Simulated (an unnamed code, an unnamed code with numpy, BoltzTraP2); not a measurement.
# HBr: hole mobility, acoustic against temperature, fitted and tested on a withheld row

System: HBr, 2 H and 2 Br in the cell, space group Cmc2_1. Cell as run: a = 3.885, b = 3.885, c = 5.040 Å, angles 90.0, 90.0, 79.7°, 4 atoms. From the study “HBr: polar coupling, polarons and model mobilities”.

Method: DFT LDA, scalar-relativistic, plane waves, PAW (unnamed code). Settings shared by all rows: cutoff 420 eV. The relaxation-time mobilities include in-scattering, computed again from the inputs after a first pass without it. The continuum model cannot tell whether a carrier traps itself on a few atoms, as holes do in many halides and oxides. Two models stand side by side: the polaron model dresses the carrier and counts polar modes alone, while the relaxation-time model keeps the bare mass and adds acoustic and impurity scattering, so their mobilities need not agree. Hellwarth's formula also reads low where kT is well under the phonon energy, by about 3kT/2ħω. These are closed-form models on parabolic, isotropic bands, good for trends.

Models at n = N_ionised = 1e16 cm^-3; no intervalley or optical deformation scattering.

The table, with one value held back:

```
temperature (K)  hole mobility, acoustic (cm²/Vs)
            100                             871.0
            150                             474.0
            200                             308.0
            300                                 ?
            400                             109.0
            500                              77.9
            700                              47.0
```

Q: Fit the rows given and predict the hole mobility, acoustic at temperature = 300 K.

**Law.** Phonon-limited mobilities often follow a power of the temperature over a limited range, a straight line of ln μ against ln T. Only rows from 200 K up are used. In symbols, ln μ = c0 + c1 ln T, with hole mobility, acoustic in cm²/Vs.

**Fit.** Least squares on 4 rows: the means are 6.01388 for ln T and 4.65673 for ln μ; the sums about the means are Sxx = 0.841449 and Sxy = -1.26268. So c1 = Sxy/Sxx = -1.5006 and c0 = 4.65673 − c1 × 6.01388 = 13.681.

```csv
temperature (K),ln T,ln μ,computed,fit,computed − fit
200,5.2983,5.7301,308.0,308.08,-0.08
400,5.9915,4.6913,109.0,108.87,0.13
500,6.2146,4.3554,77.9,77.90,0.00
700,6.5511,3.8501,47.0,47.01,-0.01
```

The exponent is c1 = -1.5, so μ goes as T^-1.5 over this range. This recovers the T^(−3/2) law that the deformation-potential formula has built in.

**Prediction.** At temperature = 300 K, ln T = 5.7038, the fit gives ln μ = 5.1219, so the law predicts 167.65 cm²/Vs. The computed value is 168.0 cm²/Vs, 0.35 above the prediction (0.2 % of it). The row lies between fitted rows, so this is an interpolation.

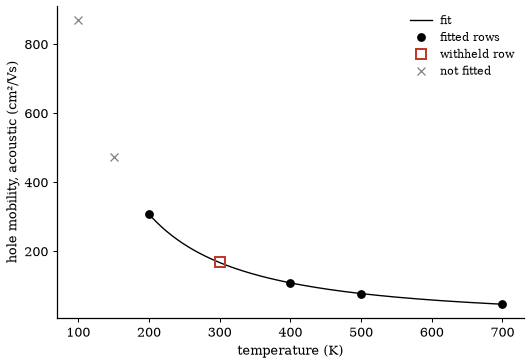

The rows, the fitted law and the withheld row.

Wall times in the study that this comes from, which may hold more runs than are used here (LDA, HBr, 4 atoms), all on 2 threads of Intel Xeon 6975P-C (Granite Rapids), shared host:

| program | run | k-mesh | cutoff | dense mesh | runs | wall time |
| --- | --- | --- | --- | --- | --- | --- |
| unnamed code | SCF | 4×4×4 | 420 eV | – | 1 | 0.99 s |
| unnamed code | cell relaxation | 6×6×4 | 420 eV | – | 1 | 11 s |
| unnamed code | cell relaxation | 6×6×6 | 420 eV | – | 2 | 8.7 to 11 s each |
| unnamed code | SCF, dense-mesh levels and bands, from a saved state | 6×6×6 | 420 eV | 14×14×12 | 1 | 14 s |
| unnamed code | SCF and states at listed k-points, from a saved state | 6×6×6 | 420 eV | – | 1 | 8.4 s |
| BoltzTraP2 | BoltzTraP2 interpolation and integration | – | – | 14×14×12 | 1 | 4.3 s |
| unnamed code | relaxation of atoms and states at listed k-points | 6×6×4 | 420 eV | – | 8 | 2 to 8 s each |
| unnamed code | relaxation of atoms | 6×6×4 | 420 eV | – | 1 | 5.5 s |
| unnamed code | DFPT phonons | 6×6×6 | 420 eV | – | 1 | 39 s |

[Launcher and loader lines and one remark on files are left out of these logs.]

[Logs are printed without paths, hosts, clocks, repeated set-up lines and the standing remarks that a program may print on its own settings, such as how far it seeks lower states.]

[Hosts, paths, dates, database ids (printed as entryN), source tags and the programs' standing remarks are cut or masked in the printed files.]
